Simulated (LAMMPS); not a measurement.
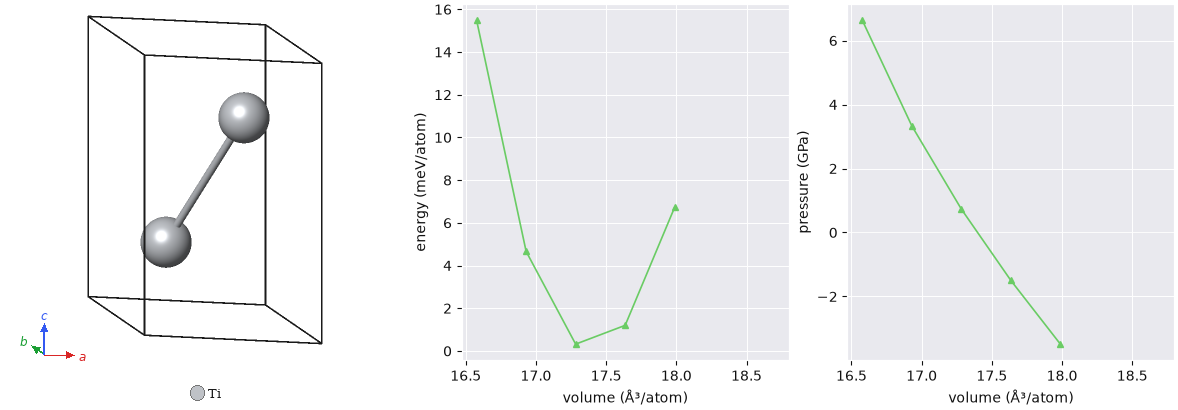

The figure shows the energy and pressure against volume for Ti, space group P6_3/mmc (No. 194). The conventional cell is drawn beside the plot.

The given structure:
```
CELL_PARAMETERS angstrom
2.95000 0.00000 0.00000
-1.47500 2.55477 0.00000
0.00000 0.00000 4.68000
ATOMIC_POSITIONS crystal
Ti 0.66667 0.33333 0.75000
Ti 0.33333 0.66667 0.25000
```

Calculation (LAMMPS 22 Jul 2025 update 4): interatomic potential or force field; energies at scaled volumes of the given cell, shape and fractions fixed unless a setting frees them, counted from the fit's minimum, third-order Birch-Murnaghan fit.

```
   setting            value
    method      spline MEAM
potentials  TiO.meam.spline
```

The points at volume 18.34 Å³/atom and 18.69 Å³/atom are left out of the plot. What values does the calculation give there?

| volume (Å³/atom) | energy (meV/atom) | pressure (GPa) |
| --- | --- | --- |
| 18.34 | 16.36 | −5.21 |
| 18.69 | 29.44 | −6.62 |

Caveats: shape and atomic fractions are frozen while scaling, which makes layered, chain and framework solids too stiff.

A run of the LAMMPS calculation behind this took 0.09 s of wall time on one thread of Arm Neoverse V1. Command: `lmp -in in.lammps -log none -nocite`. The host was shared with other jobs.
